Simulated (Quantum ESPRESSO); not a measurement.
# Osmium (P6_3/mmc): phonons by level of theory, part 2 of 6

Aim: how far do the phonons of Osmium (P6_3/mmc) hang on the functional and the potentials?

Quantum ESPRESSO 7.5; DFT LDA, scalar-relativistic, plane waves, JTH PAW pseudopotentials.

So far. Step 5 (Linear response at Γ): The acoustic modes at Γ come out as far as 0.6 cm⁻¹ from zero, where they should vanish, a small numerical error.

### 6. Zone-centre analysis

A rigid shift of the crystal must cost nothing, but grids and finite bases break this; the acoustic sum rule is imposed before the matrix is diagonalised again.

The input, dynmat.in:

```
&INPUT
  fildyn = 'g.dyn'
  asr    = 'crystal'
  fileig = 'dynmat.eig'
/
```

Run with:

```console
> dynmat.x -in dynmat.in > dynmat.out
```

Log:

```text
[banner, memory and clock lines left out]
Program DYNMAT v.7.5

     Reading Dynamical Matrix from file g.dyn
     ...Force constants read
     ...epsilon and Z* not read (not found on file)
     Acoustic Sum Rule: || Z*(ASR) - Z*(orig)|| =    0.000000E+00
     Acoustic Sum Rule: ||dyn(ASR) - dyn(orig)||=    9.249670E-06
     A direction for q was not specified:TO-LO splitting will be absent

     Polarizability (A^3 units)
     multiply by 1.000000 for Clausius-Mossotti correction
         0.000000    0.000000    0.000000
         0.000000    0.000000    0.000000
         0.000000    0.000000    0.000000

     IR activities are in (D/A)^2/amu units

# mode   [cm-1]    [THz]      IR
    1     -0.00   -0.0000    0.0000
    2     -0.00   -0.0000    0.0000
    3      0.00    0.0000    0.0000
    4    168.90    5.0634    0.0000
    5    168.90    5.0634    0.0000
    6    230.17    6.9002    0.0000
```

The job ended after 0.68 s (1 thread of Intel Xeon 6975P-C (Granite Rapids), shared host).

Unit eigenvectors of the mass-weighted matrix after the sum rule; no LO-TO term. Modes at Γ:

```tsv
mode	frequency (cm⁻¹)	symmetry
1	0.0	acoustic
2	0.0	acoustic
3	0.0	acoustic
4	168.9	E2g
5	168.9	E2g
6	230.2	B1g
```

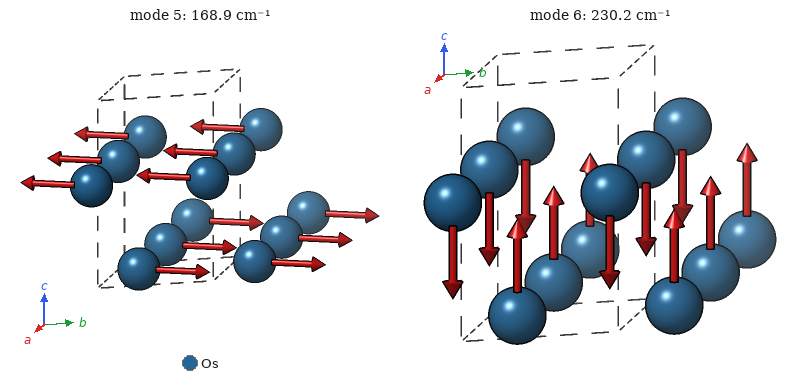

Displacement patterns of modes 5 and 6 at Γ; arrows are exaggerated. 3×2×1 cells are drawn.

The rule moves no optical mode by more than 0.1 cm⁻¹.

### 7. Relaxing the cell and atoms, PBEsol, PseudoDojo NC

Each level has its own equilibrium cell, and frequencies belong to that cell.

The potential files change with the level, under the same file names as before.

This step: DFT PBEsol, scalar-relativistic, plane waves, PseudoDojo norm-conserving pseudopotentials (Quantum ESPRESSO 7.5).

The input, relax.in:

```
&CONTROL
  calculation   = 'vc-relax'
  prefix        = 'x'
  outdir        = './tmp'
  pseudo_dir    = './pseudo'
  tprnfor       = .true.
  tstress       = .true.
  forc_conv_thr = 2.0d-05
  etot_conv_thr = 1.0d-07
  nstep         = 40
/
&SYSTEM
  ibrav       = 4
  celldm(1)   = 5.13206164
  celldm(3)   = 1.58020856
  nat         = 2
  ntyp        = 1
  ecutwfc     = 89
  occupations = 'smearing'
  smearing    = 'mv'
  degauss     = 0.02
/
&ELECTRONS
  conv_thr         = 1.0d-11
  mixing_beta      = 0.7
  electron_maxstep = 100
/
&IONS
/
&CELL
  press_conv_thr = 0.2
/
ATOMIC_SPECIES
 Os    190.2300  Os.upf
ATOMIC_POSITIONS crystal
 Os     0.333333333   0.666666667   0.250000000
 Os     0.666666667   0.333333333   0.750000000
K_POINTS automatic
 15 15 8 0 0 0
```

Run with:

```console
> OMP_NUM_THREADS=1 mpirun -n 8 pw.x -nk 8 -in relax.in > relax.out
```

Log:

```text
[banners, grids, parts of the stress and lines that vanish by symmetry left out]
[banner, memory and clock lines left out]
Program PWSCF v.7.5

[...]
kinetic-energy cutoff     =      89.0000  Ry
     charge density cutoff     =     356.0000  Ry
     scf convergence threshold =      1.0E-11
[...]
energy convergence thresh.=      1.0E-07
     force convergence thresh. =      2.0E-05
     press convergence thresh. =      2.0E-01
     Exchange-correlation= PBESOL
                           (   1   4  10   8   0   0   0)
[...]
24 Sym. Ops., with inversion, found (12 have fractional translation)
[...]
number of k points=   135  Marzari-Vanderbilt smearing, width (Ry)=  0.0200
[...]
End of self-consistent calculation
[...]
the Fermi energy is    26.7193 ev
!    total energy              =    -404.65860112 Ry
[...]
charge density cutoff     =     356.0000  Ry
     scf convergence threshold =      1.0E-13
[...]
press convergence thresh. =      2.0E-01
     Exchange-correlation= PBESOL
                           (   1   4  10   8   0   0   0)
[...]
24 Sym. Ops., with inversion, found (12 have fractional translation)
[...]
number of k points=   135  Marzari-Vanderbilt smearing, width (Ry)=  0.0200
[...]
End of self-consistent calculation
[...]
the Fermi energy is    26.3308 ev
!    total energy              =    -404.65902248 Ry
[...]
convergence has been achieved in   9 iterations
[...]
atom    1 type  1   force =    -0.00000000    0.00000000   -0.00000000
     atom    2 type  1   force =     0.00000000   -0.00000000    0.00000000
     Total force =     0.000000     Total SCF correction =     0.000000
[...]
total   stress  (Ry/bohr**3)                   (kbar)     P=        0.03
[...]
XML data file, charge density, pseudopotentials, collected wavefunctions
```

Run time: 34 s. Hardware: 8 MPI ranks.

The steps of the relaxation:

```tsv
step	energy less that of the first step (eV)	largest force (eV/Å)	pressure (GPa)	volume (Å³)
1	0.0000	0.0000	5.47	27.41
2	0.0033	0.0000	-6.50	28.18
3	-0.0057	0.0000	-0.06	27.75
4	-0.0057	0.0000	0.00	27.75
5	-0.0057	0.0000	0.00	27.75
6	-0.0057	0.0000	0.00	27.75
```

```tsv
conventional cell, symmetrised	before	after	change
a (Å)	2.716	2.727	+0.4 %
b (Å)	2.716	2.727	+0.4 %
c (Å)	4.291	4.309	+0.4 %
volume (Å³/atom)	13.71	13.87	+1.2 %
```

The relaxed structure:

```
CELL_PARAMETERS angstrom
2.72680 0.00000 0.00000
-1.36340 2.36148 0.00000
0.00000 0.00000 4.30917
ATOMIC_POSITIONS crystal
Os 0.33333 0.66667 0.25000
Os 0.66667 0.33333 0.75000
```

Read from the output:

- volume per atom: 13.87 Å³
- pressure: 0.003000 GPa

The volume changes by +1.2 % from the cell with which this run began.

### 8. Self-consistent run for the response, PBEsol, PseudoDojo NC

The input, scf.in:

```
&CONTROL
  calculation = 'scf'
  prefix      = 'x'
  outdir      = './tmp'
  pseudo_dir  = './pseudo'
  tprnfor     = .true.
  tstress     = .true.
/
&SYSTEM
  ibrav       = 4
  celldm(1)   = 5.15291297
  celldm(3)   = 1.58030161
  nat         = 2
  ntyp        = 1
  ecutwfc     = 74.0
  occupations = 'smearing'
  smearing    = 'mv'
  degauss     = 0.02
/
&ELECTRONS
  conv_thr         = 1.0d-12
  mixing_beta      = 0.7
  electron_maxstep = 100
/
ATOMIC_SPECIES
 Os    190.2300  Os.upf
ATOMIC_POSITIONS crystal
 Os     0.333333333   0.666666667   0.250000000
 Os     0.666666667   0.333333333   0.750000000
K_POINTS automatic
 15 15 8 0 0 0
```

Run with:

```console
> OMP_NUM_THREADS=1 mpirun -n 8 pw.x -nk 8 -in scf.in > scf.out
```

Log:

```text
[banners, grids, parts of the stress and lines that vanish by symmetry left out]
[banner, memory and clock lines left out]
Program PWSCF v.7.5

[...]
kinetic-energy cutoff     =      74.0000  Ry
     charge density cutoff     =     296.0000  Ry
     scf convergence threshold =      1.0E-12
[...]
Exchange-correlation= PBESOL
                           (   1   4  10   8   0   0   0)
[...]
24 Sym. Ops., with inversion, found (12 have fractional translation)
[...]
number of k points=   135  Marzari-Vanderbilt smearing, width (Ry)=  0.0200
[...]
End of self-consistent calculation
[...]
the Fermi energy is    26.3308 ev
!    total energy              =    -404.65895662 Ry
[...]
convergence has been achieved in   9 iterations
[...]
atom    1 type  1   force =     0.00000000    0.00000000    0.00000000
     atom    2 type  1   force =     0.00000000    0.00000000    0.00000000
     Total force =     0.000000     Total SCF correction =     0.000000
[...]
total   stress  (Ry/bohr**3)                   (kbar)     P=        0.08
[...]
XML data file, charge density, pseudopotentials, collected wavefunctions
```

It took 7.3 s on 8 MPI ranks; 57 s of CPU time.

Numbers from this step:

| Property | Result |
| --- | --- |
| pressure | 0.008 GPa |

### 9. Zone-centre response, PBEsol, PseudoDojo NC

It starts from a fresh copy of the ground state of step 8.

The input, ph.in:

```
phonons
&INPUTPH
  prefix       = 'x'
  outdir       = './tmp'
  fildyn       = 'g.dyn'
  tr2_ph       = 1.0d-18
  alpha_mix(1) = 0.4
  nmix_ph      = 8
/
0.000000000000 0.000000000000 0.000000000000
```

Run with:

```console
> OMP_NUM_THREADS=1 mpirun -n 8 ph.x -nk 8 -in ph.in > ph.out
```

Log:

```text
[banners, grids, parts of the stress and lines that vanish by symmetry left out]
[banner, memory and clock lines left out]
Program PHONON v.7.5

[...]
Exchange-correlation= PBESOL
                           (   1   4  10   8   0   0   0)
[...]
kinetic-energy cut-off    =      74.0000  Ry
     charge density cut-off    =     296.0000  Ry
     convergence threshold     =      1.0E-18
[...]
Exchange-correlation= PBESOL
                           (   1   4  10   8   0   0   0)
[...]
q = (   0.0000000   0.0000000   0.0000000 )
     25 Sym.Ops. (with q -> -q+G )
     G cutoff =  199.0846  (  16107 G-vectors)     FFT grid: ( 30, 30, 48)
     number of k points=   135  Marzari-Vanderbilt smearing, width (Ry)=  0.0200
[...]
Mode symmetry, D_6h(6/mmm) point group:
[...]
Representation #   1 mode #   1
[...]
End of self-consistent calculation
     Convergence has been achieved
     Representation #   2 modes #   2   3
[...]
End of self-consistent calculation
     Convergence has been achieved
     Representation #   3 mode #   4
[...]
End of self-consistent calculation
     Convergence has been achieved
     Representation #   4 modes #   5   6
[...]
End of self-consistent calculation
     Convergence has been achieved
[...]
q = (    0.000000000   0.000000000   0.000000000 )
[...]
freq (    1) =      -0.140746 [THz] =      -4.694768 [cm-1]
     freq (    2) =      -0.138706 [THz] =      -4.626725 [cm-1]
     freq (    3) =      -0.138706 [THz] =      -4.626725 [cm-1]
     freq (    4) =       5.049980 [THz] =     168.449186 [cm-1]
     freq (    5) =       5.049980 [THz] =     168.449186 [cm-1]
     freq (    6) =       6.782873 [THz] =     226.252291 [cm-1]
[...]
Mode symmetry, D_6h(6/mmm) point group:
     freq (   1-   1) =         -4.7  [cm-1]   --> A_2u            I
     freq (   2-   3) =         -4.6  [cm-1]   --> E_1u            I
     freq (   4-   5) =        168.4  [cm-1]   --> E_2g            R
     freq (   6-   6) =        226.3  [cm-1]   --> B_1g
```

Wall time 94 s (8 MPI ranks); 12 min of CPU time.

Numbers from this step:

| Item | Value |
| --- | --- |
| largest acoustic frequency at the zone centre before the sum rule | -4.69 cm⁻¹ |
| highest optical zone-centre mode (no LO-TO term) | 226.2 cm⁻¹ |
| lowest optical zone-centre mode | 168.4 cm⁻¹ |

The acoustic modes at Γ come out as far as 4.7 cm⁻¹ from zero, where they should vanish, a small numerical error.

### 10. Modes with the sum rule, PBEsol, PseudoDojo NC

dynmat.in is that of step 6.

Run with:

```console
> dynmat.x -in dynmat.in > dynmat.out
```

Log:

```text
[banner, memory and clock lines left out]
Program DYNMAT v.7.5

     Reading Dynamical Matrix from file g.dyn
     ...Force constants read
     ...epsilon and Z* not read (not found on file)
     Acoustic Sum Rule: || Z*(ASR) - Z*(orig)|| =    0.000000E+00
     Acoustic Sum Rule: ||dyn(ASR) - dyn(orig)||=    5.391581E-04
     A direction for q was not specified:TO-LO splitting will be absent

     Polarizability (A^3 units)
     multiply by 1.000000 for Clausius-Mossotti correction
         0.000000    0.000000    0.000000
         0.000000    0.000000    0.000000
         0.000000    0.000000    0.000000

     IR activities are in (D/A)^2/amu units

# mode   [cm-1]    [THz]      IR
    1     -0.00   -0.0000    0.0000
    2      0.00    0.0000    0.0000
    3      0.00    0.0000    0.0000
    4    168.45    5.0500    0.0000
    5    168.45    5.0500    0.0000
    6    226.25    6.7829    0.0000
```

Wall time 0.64 s (1 thread).

Unit eigenvectors of the mass-weighted matrix after the sum rule; no LO-TO term. Modes at Γ:

```tsv
mode	frequency (cm⁻¹)	symmetry
1	0.0	acoustic
2	0.0	acoustic
3	0.0	acoustic
4	168.4	E2g
5	168.4	E2g
6	226.2	B1g
```

With PBEsol and PseudoDojo NC the highest optical mode lies at 226 cm⁻¹, -1.7 % from the first level, in a cell 1.2 % larger.

### 11. Check by a frozen phonon, PBEsol, PseudoDojo NC

The atoms are moved along one mode, by 0.015 Å at most in any Cartesian component, and the restoring forces give its frequency without the response code: a check of the response kernel of this functional.

The input, frozen.in:

```
&CONTROL
  calculation = 'scf'
  prefix      = 'x'
  outdir      = './tmp'
  pseudo_dir  = './pseudo'
  tprnfor     = .true.
/
&SYSTEM
  ibrav       = 4
  celldm(1)   = 5.15291297
  celldm(3)   = 1.58030161
  nat         = 2
  ntyp        = 1
  ecutwfc     = 74.0
  occupations = 'smearing'
  smearing    = 'mv'
  degauss     = 0.02
/
&ELECTRONS
  conv_thr         = 1.0d-11
  mixing_beta      = 0.7
  electron_maxstep = 100
/
ATOMIC_SPECIES
 Os    190.2300  Os.upf
ATOMIC_POSITIONS crystal
 Os     0.333333333   0.666666667   0.253480946
 Os     0.666666667   0.333333333   0.746519054
K_POINTS automatic
 15 15 8 0 0 0
```

Run with:

```console
> OMP_NUM_THREADS=1 mpirun -n 8 pw.x -nk 8 -in frozen.in > frozen.out
```

Log:

```text
[banner, memory and clock lines left out]
Program PWSCF v.7.5

     G-vector sticks info

     bravais-lattice index     =            4
     lattice parameter (alat)  =       5.1529  a.u.
     unit-cell volume          =     187.2531 (a.u.)^3
     number of atoms/cell      =            2
     number of atomic types    =            1
     number of electrons       =        32.00
     number of Kohn-Sham states=           20
     kinetic-energy cutoff     =      74.0000  Ry
     charge density cutoff     =     296.0000  Ry
     scf convergence threshold =      1.0E-11
     mixing beta               =       0.7000
     number of iterations used =            8  plain     mixing
     Exchange-correlation= PBESOL
                           (   1   4  10   8   0   0   0)

     celldm(1)=   5.152913  celldm(2)=   0.000000  celldm(3)=   1.580302
     celldm(4)=   0.000000  celldm(5)=   0.000000  celldm(6)=   0.000000

     crystal axes: (cart. coord. in units of alat)
               a(1) = (   1.000000   0.000000   0.000000 )
               a(2) = (  -0.500000   0.866025   0.000000 )
               a(3) = (   0.000000   0.000000   1.580302 )

     reciprocal axes: (cart. coord. in units 2 pi/alat)
               b(1) = (  1.000000  0.577350 -0.000000 )
               b(2) = (  0.000000  1.154701  0.000000 )
               b(3) = (  0.000000 -0.000000  0.632791 )

     PseudoPot. # 1 for Os read from file:
     ./pseudo/Os.upf
     Pseudo is Norm-conserving + core correction, Zval = 16.0
     Using radial grid of 1328 points,  8 beta functions with:
                l(1) =   0
                l(2) =   0
                l(3) =   1
                l(4) =   1
                l(5) =   2
                l(6) =   2
                l(7) =   3
                l(8) =   3

     atomic species   valence    mass     pseudopotential
     Os               16.00   190.23000     Os( 1.00)

     12 Sym. Ops., with inversion, found

   Cartesian axes

     site n.     atom                  positions (alat units)
         1        Os     tau(   1) = (  -0.0000000   0.5773503   0.4005763  )
         2        Os     tau(   2) = (   0.5000000   0.2886751   1.1797253  )

     number of k points=   192  Marzari-Vanderbilt smearing, width (Ry)=  0.0200

     Number of k-points >= 100: set verbosity='high' to print them.

     Dense  grid:    16107 G-vectors     FFT dimensions: (  30,  30,  45)

     Initial potential from superposition of free atoms

     starting charge      31.9996, renormalised to      32.0000
     Starting wfcs are   20 randomized atomic wfcs

     per-process dynamical memory:    30.0 Mb

     Self-consistent Calculation

     iteration #  1     ecut=    74.00 Ry     beta= 0.70
     Davidson diagonalization with overlap
     ethr =  1.00E-02,  avg # of iterations =  3.0

     Threshold (ethr) on eigenvalues was too large:
     Diagonalizing with lowered threshold

     Davidson diagonalization with overlap
     ethr =  1.79E-04,  avg # of iterations =  2.3

     total energy              =    -404.64066484 Ry
     estimated scf accuracy    <       0.06581936 Ry

     iteration #  2     ecut=    74.00 Ry     beta= 0.70
     Davidson diagonalization with overlap
     ethr =  2.06E-04,  avg # of iterations =  2.1

     total energy              =    -404.65697183 Ry
     estimated scf accuracy    <       0.00645829 Ry

     iteration #  3     ecut=    74.00 Ry     beta= 0.70
     Davidson diagonalization with overlap
     ethr =  2.02E-05,  avg # of iterations =  2.1

     total energy              =    -404.65823736 Ry
     estimated scf accuracy    <       0.00035737 Ry

     iteration #  4     ecut=    74.00 Ry     beta= 0.70
     Davidson diagonalization with overlap
     ethr =  1.12E-06,  avg # of iterations =  2.2

     total energy              =    -404.65832768 Ry
     estimated scf accuracy    <       0.00020991 Ry

     iteration #  5     ecut=    74.00 Ry     beta= 0.70
     Davidson diagonalization with overlap
     ethr =  6.56E-07,  avg # of iterations =  2.0

     total energy              =    -404.65836308 Ry
     estimated scf accuracy    <       0.00000101 Ry

     iteration #  6     ecut=    74.00 Ry     beta= 0.70
     Davidson diagonalization with overlap
     ethr =  3.15E-09,  avg # of iterations =  2.7

     total energy              =    -404.65836350 Ry
     estimated scf accuracy    <       0.00000033 Ry

     iteration #  7     ecut=    74.00 Ry     beta= 0.70
     Davidson diagonalization with overlap
     ethr =  1.03E-09,  avg # of iterations =  2.0

     total energy              =    -404.65836355 Ry
     estimated scf accuracy    <          4.1E-09 Ry

     iteration #  8     ecut=    74.00 Ry     beta= 0.70
     Davidson diagonalization with overlap
     ethr =  1.27E-11,  avg # of iterations =  2.7

     total energy              =    -404.65836356 Ry
     estimated scf accuracy    <          1.4E-09 Ry

     iteration #  9     ecut=    74.00 Ry     beta= 0.70
     Davidson diagonalization with overlap
     ethr =  4.47E-12,  avg # of iterations =  2.0

     total energy              =    -404.65836356 Ry
     estimated scf accuracy    <          5.2E-11 Ry

     iteration # 10     ecut=    74.00 Ry     beta= 0.70
     Davidson diagonalization with overlap
     ethr =  1.62E-13,  avg # of iterations =  2.1

     End of self-consistent calculation

     Number of k-points >= 100: set verbosity='high' to print the bands.

     the Fermi energy is    26.3326 ev

!    total energy              =    -404.65836356 Ry
     estimated scf accuracy    <          2.4E-13 Ry
     smearing contrib. (-TS)   =       0.00011126 Ry
     internal energy E=F+TS    =    -404.65847482 Ry

     The total energy is F=E-TS. E is the sum of the following terms:
     one-electron contribution =     -41.76455858 Ry
     hartree contribution      =      44.84417524 Ry
     xc contribution           =     -82.18333669 Ry
     ewald contribution        =    -325.55475479 Ry

     convergence has been achieved in  10 iterations

     Forces acting on atoms (cartesian axes, Ry/au):

     atom    1 type  1   force =     0.00000000    0.00000000   -0.02094464
     atom    2 type  1   force =     0.00000000    0.00000000    0.02094464

     Total force =     0.029620     Total SCF correction =     0.000004

     XML data file, charge density, pseudopotentials, collected wavefunctions
```

Run time: 10 s. Hardware: 8 MPI ranks; 78 s of CPU time.

Numbers from this step:

- frequency from the forces: 226.5 cm⁻¹
- frequency from linear response: 226.2 cm⁻¹

The forces give 226.5 cm⁻¹ against 226.2 cm⁻¹ from linear response after the sum rule.

### 12. A frozen mode, PBEsol, PseudoDojo NC

The atoms are moved along one mode, by 0.015 Å at most in any Cartesian component, and the restoring forces give its frequency without the response code: a check of the response kernel of this functional.

Edit frozen.in of step 11 so:

```diff
@@ -26,4 +26,4 @@
 ATOMIC_POSITIONS crystal
- Os     0.333333333   0.666666667   0.253480946
- Os     0.666666667   0.333333333   0.746519054
+ Os     0.338834279   0.666666667   0.250000000
+ Os     0.661165721   0.333333333   0.750000000
 K_POINTS automatic
```

Log:

```text
[banners, grids, parts of the stress and lines that vanish by symmetry left out]
[banner, memory and clock lines left out]
Program PWSCF v.7.5

[...]
kinetic-energy cutoff     =      74.0000  Ry
     charge density cutoff     =     296.0000  Ry
     scf convergence threshold =      1.0E-11
[...]
Exchange-correlation= PBESOL
                           (   1   4  10   8   0   0   0)
[...]
4 Sym. Ops., with inversion, found ( 2 have fractional translation)
[...]
number of k points=   565  Marzari-Vanderbilt smearing, width (Ry)=  0.0200
[...]
End of self-consistent calculation
[...]
the Fermi energy is    26.3305 ev
!    total energy              =    -404.65862808 Ry
[...]
convergence has been achieved in   8 iterations
[...]
atom    1 type  1   force =    -0.01159124   -0.00015012    0.00000000
     atom    2 type  1   force =     0.01159124    0.00015012    0.00000000
     Total force =     0.016394     Total SCF correction =     0.000001

     XML data file, charge density, pseudopotentials, collected wavefunctions
```

Run time: 23 s. Hardware: 8 MPI ranks.

Numbers from this step:

* frequency from the forces: 168.5 cm⁻¹
* frequency from linear response: 168.4 cm⁻¹

The forces give 168.5 cm⁻¹ against 168.4 cm⁻¹ from linear response after the sum rule.

(Continued in part 3 of 6.)

[Host names and launcher messages were left out of these logs when they were recorded.]

[Logs are printed without paths, hosts, clocks, repeated set-up lines and the standing remarks that a program may print on its own settings, such as how far it seeks lower states.]

[Hosts, paths, dates, database ids (printed as entryN), source tags and the programs' standing remarks are cut or masked in the printed files.]
